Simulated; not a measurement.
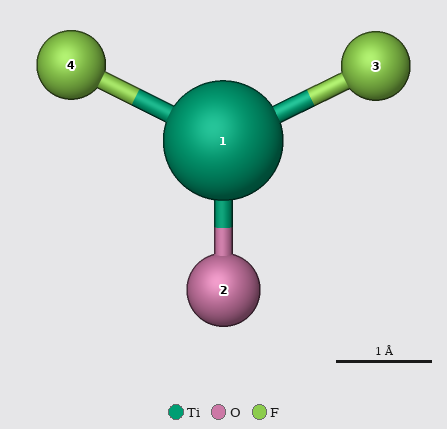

**Figure 1.** The structure (ball-and-stick view, seen at a tilt; atoms are numbered from 1 in the order of the input). Sticks mark near contacts. Bond lengths as drawn: F–Ti 1.79 Å and O–Ti 1.59 Å.

## TiOF2: frequency calculation

TiOF2, computed with RKS PBE0-D4/def2-TZVP.

The geometry comes from this level: PBE0-D4/def2-TZVP. Figures and captions count atoms from 1; the log counts them from 0 in places.

The input
```yaml
crystal:
  periodic: [false, false, false]
  atoms:
    - {symbol: Ti, position_ang: [-1.014632, -0.622772, -0.458303]}
    - {symbol: O, position_ang: [-0.108166, -1.618586, -1.307222]}
    - {symbol: F, position_ang: [-1.632770, 0.807083, -1.336579]}
    - {symbol: F, position_ang: [-1.518799, -1.211672, 1.153206]}
basis:
  gaussian: {orbitals: def2-TZVP}
hamiltonian: {xc: pbe0, dispersion: d4}
phonons: {temperatures: {t_min: 298.15, t_max: 900, t_step: 200}}
```

Run as:
```bash
dft run in.yaml --threads 8 --pin off --events-out ev --progress --plain --max-ram 19148MiB
```

Output
```
Functional definition: PBE0
  name "PBE0"
  cite "Adamo & Barone, J. Chem. Phys. 110, 6158 (1999) doi:10.1063/1.478522"
  cite "Perdew, Burke & Ernzerhof, Phys. Rev. Lett. 77, 3865 (1996) doi:10.1103/PhysRevLett.77.3865"
  parent pbe
  parameter a = 0.25
  parameter kappa = 0.804
  parameter beta = 0.06672455060314922
  exchange = (1 - a)*pbe_x(kappa = kappa, mu = beta*pi^2/3) + a*exact_x
  correlation = pbe_c(beta = beta)
929 factors; their error is unknown
mean field evaluation 1: about -30577.7352 eV, gradient 9.1e1 eV
mean field evaluation 2: about -30240.5435 eV, gradient 4.4e2 eV
mean field evaluation 4: about -30590.6590 eV, gradient 1.6e1 eV
mean field evaluation 8: about -30591.0667 eV, gradient 2.2e-1 eV
mean field evaluation 16: about -30591.2203 eV, gradient 2.1e-4 eV
mean field -30591.22025327 eV, -1124.2066088337 hartree, gradient 3.1e-5 eV, S^2 0.000000; 0 other end points of the search recorded, 0 dependent functions left out
the calculation of the forces begins
reference -30591.22029226 eV, -1124.2066102668 hartree; 24, 24 occupied and 114, 114 virtual orbitals, 929 factors
these checks for a lower state are left out or cut short: stability, starts, cluster_reference, orbital_swaps, neighbouring_geometries, increment
929 factors; their error is unknown
mean field -30591.22012604 eV, -1124.2066041584 hartree, gradient 2.6e-6 eV, S^2 0.000000; 0 other end points of the search recorded, 0 dependent functions left out
the calculation of the forces begins
reference -30591.22016505 eV, -1124.2066055917 hartree; 24, 24 occupied and 114, 114 virtual orbitals, 929 factors
these checks for a lower state are left out or cut short: stability, starts, cluster_reference, orbital_swaps, neighbouring_geometries, increment
929 factors; their error is unknown
mean field evaluation 32: about -30591.2201 eV, gradient 1.6e-5 eV
mean field -30591.22010938 eV, -1124.2066035460 hartree, gradient 2.6e-6 eV, S^2 0.000000; 0 other end points of the search recorded, 0 dependent functions left out
the calculation of the forces begins
reference -30591.22014837 eV, -1124.2066049790 hartree; 24, 24 occupied and 114, 114 virtual orbitals, 929 factors
these checks for a lower state are left out or cut short: stability, starts, cluster_reference, orbital_swaps, neighbouring_geometries, increment
929 factors; their error is unknown
mean field -30591.22013441 eV, -1124.2066044658 hartree, gradient 3.0e-6 eV, S^2 0.000000; 0 other end points of the search recorded, 0 dependent functions left out
the calculation of the forces begins
reference -30591.22017341 eV, -1124.2066058989 hartree; 24, 24 occupied and 114, 114 virtual orbitals, 929 factors
these checks for a lower state are left out or cut short: stability, starts, cluster_reference, orbital_swaps, neighbouring_geometries, increment
929 factors; their error is unknown
mean field -30591.22014257 eV, -1124.2066047658 hartree, gradient 2.6e-6 eV, S^2 0.000000; 0 other end points of the search recorded, 0 dependent functions left out
the calculation of the forces begins
reference -30591.22018157 eV, -1124.2066061988 hartree; 24, 24 occupied and 114, 114 virtual orbitals, 929 factors
these checks for a lower state are left out or cut short: stability, starts, cluster_reference, orbital_swaps, neighbouring_geometries, increment
929 factors; their error is unknown
mean field -30591.22011846 eV, -1124.2066038796 hartree, gradient 2.6e-6 eV, S^2 0.000000; 0 other end points of the search recorded, 0 dependent functions left out
the calculation of the forces begins
reference -30591.22015744 eV, -1124.2066053123 hartree; 24, 24 occupied and 114, 114 virtual orbitals, 929 factors
these checks for a lower state are left out or cut short: stability, starts, cluster_reference, orbital_swaps, neighbouring_geometries, increment
929 factors; their error is unknown
mean field evaluation 64: about -30591.2202 eV, gradient 2.6e-6 eV
mean field -30591.22015874 eV, -1124.2066053600 hartree, gradient 2.6e-6 eV, S^2 0.000000; 0 other end points of the search recorded, 0 dependent functions left out
the calculation of the forces begins
reference -30591.22019775 eV, -1124.2066067937 hartree; 24, 24 occupied and 114, 114 virtual orbitals, 929 factors
these checks for a lower state are left out or cut short: stability, starts, cluster_reference, orbital_swaps, neighbouring_geometries, increment
929 factors; their error is unknown
mean field -30591.22023209 eV, -1124.2066080554 hartree, gradient 1.9e-6 eV, S^2 0.000000; 0 other end points of the search recorded, 0 dependent functions left out
the calculation of the forces begins
reference -30591.22027109 eV, -1124.2066094888 hartree; 24, 24 occupied and 114, 114 virtual orbitals, 929 factors
these checks for a lower state are left out or cut short: stability, starts, cluster_reference, orbital_swaps, neighbouring_geometries, increment
929 factors; their error is unknown
mean field -30591.22021091 eV, -1124.2066072770 hartree, gradient 2.3e-6 eV, S^2 0.000000; 0 other end points of the search recorded, 0 dependent functions left out
the calculation of the forces begins
reference -30591.22024990 eV, -1124.2066087099 hartree; 24, 24 occupied and 114, 114 virtual orbitals, 929 factors
these checks for a lower state are left out or cut short: stability, starts, cluster_reference, orbital_swaps, neighbouring_geometries, increment
929 factors; their error is unknown
mean field -30591.22023712 eV, -1124.2066082403 hartree, gradient 1.6e-6 eV, S^2 0.000000; 0 other end points of the search recorded, 0 dependent functions left out
the calculation of the forces begins
reference -30591.22027611 eV, -1124.2066096732 hartree; 24, 24 occupied and 114, 114 virtual orbitals, 929 factors
these checks for a lower state are left out or cut short: stability, starts, cluster_reference, orbital_swaps, neighbouring_geometries, increment
929 factors; their error is unknown
mean field -30591.22024728 eV, -1124.2066086139 hartree, gradient 1.7e-6 eV, S^2 0.000000; 0 other end points of the search recorded, 0 dependent functions left out
the calculation of the forces begins
reference -30591.22028629 eV, -1124.2066100472 hartree; 24, 24 occupied and 114, 114 virtual orbitals, 929 factors
these checks for a lower state are left out or cut short: stability, starts, cluster_reference, orbital_swaps, neighbouring_geometries, increment
929 factors; their error is unknown
mean field evaluation 96: about -30591.2202 eV, gradient 1.3e-6 eV
mean field -30591.22021644 eV, -1124.2066074805 hartree, gradient 1.3e-6 eV, S^2 0.000000; 0 other end points of the search recorded, 0 dependent functions left out
the calculation of the forces begins
reference -30591.22025545 eV, -1124.2066089141 hartree; 24, 24 occupied and 114, 114 virtual orbitals, 929 factors
these checks for a lower state are left out or cut short: stability, starts, cluster_reference, orbital_swaps, neighbouring_geometries, increment
929 factors; their error is unknown
mean field -30591.22018518 eV, -1124.2066063315 hartree, gradient 1.2e-6 eV, S^2 0.000000; 0 other end points of the search recorded, 0 dependent functions left out
the calculation of the forces begins
reference -30591.22022416 eV, -1124.2066077642 hartree; 24, 24 occupied and 114, 114 virtual orbitals, 929 factors
these checks for a lower state are left out or cut short: stability, starts, cluster_reference, orbital_swaps, neighbouring_geometries, increment
929 factors; their error is unknown
mean field -30591.22021964 eV, -1124.2066075978 hartree, gradient 2.9e-6 eV, S^2 0.000000; 0 other end points of the search recorded, 0 dependent functions left out
the calculation of the forces begins
reference -30591.22025863 eV, -1124.2066090307 hartree; 24, 24 occupied and 114, 114 virtual orbitals, 929 factors
these checks for a lower state are left out or cut short: stability, starts, cluster_reference, orbital_swaps, neighbouring_geometries, increment
929 factors; their error is unknown
mean field -30591.22023906 eV, -1124.2066083115 hartree, gradient 3.0e-6 eV, S^2 0.000000; 0 other end points of the search recorded, 0 dependent functions left out
the calculation of the forces begins
reference -30591.22027806 eV, -1124.2066097450 hartree; 24, 24 occupied and 114, 114 virtual orbitals, 929 factors
Total energy: -30591.27471092 eV, -1124.2086101157 hartree
Atom 0 at    -1.014632    -0.622772    -0.458303 Å, force     0.000279    -0.001223    -0.001005 eV/Å
Atom 1 at    -0.108166    -1.618586    -1.307222 Å, force    -0.000779     0.001140     0.000960 eV/Å
Atom 2 at    -1.632770     0.807083    -1.336579 Å, force     0.000232     0.000357    -0.000367 eV/Å
Atom 3 at    -1.518799    -1.211672     1.153206 Å, force     0.000268    -0.000274     0.000412 eV/Å
Dipole moment:    -0.005238     0.223669     0.181594 e Å
Vibrations: 35.24 198.63 273.93 676.91 790.80 1111.21 cm⁻¹, zero-point energy 0.191353 eV
```

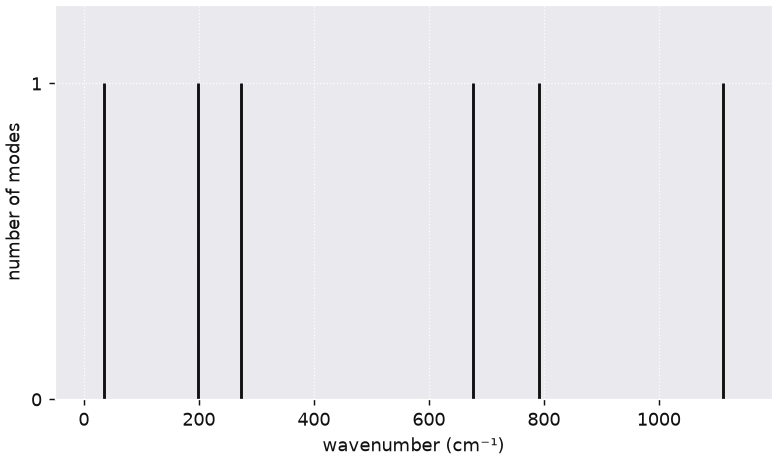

**Figure 2.** Harmonic vibrational wavenumbers from the force constants; neighbouring modes closer than 5 cm⁻¹ are counted in one stick. 6 modes from 35 to 1111 cm⁻¹, none imaginary.

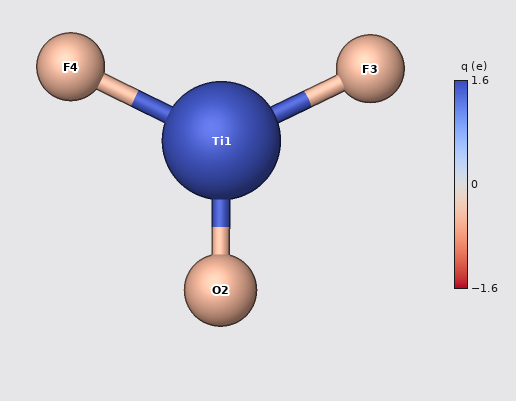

**Figure 3.** Mulliken charges, as the colour of each atom (ball-and-stick view, seen on its broad side; atoms are numbered from 1 in the order of the input; Mulliken charges depend strongly on the basis). By element: Ti +1.51, O −0.52 and F −0.50 e.

Summary

| quantity | value |
| --- | --- |
| outcome | converged |
| total energy | −30591.2747 eV |
| mean-field energy | −30591.2203 eV |
| dispersion energy | −0.0544 eV |
| largest force (length of the vector) | 0.002 eV/Å |
| dipole moment | 1.38 D |
| hardware | 8 threads of AMD EPYC, 31 GiB of memory available, shared host |
| wall time | 3.7 s (CPU time 23 s) |
| peak memory | 0.47 GiB |
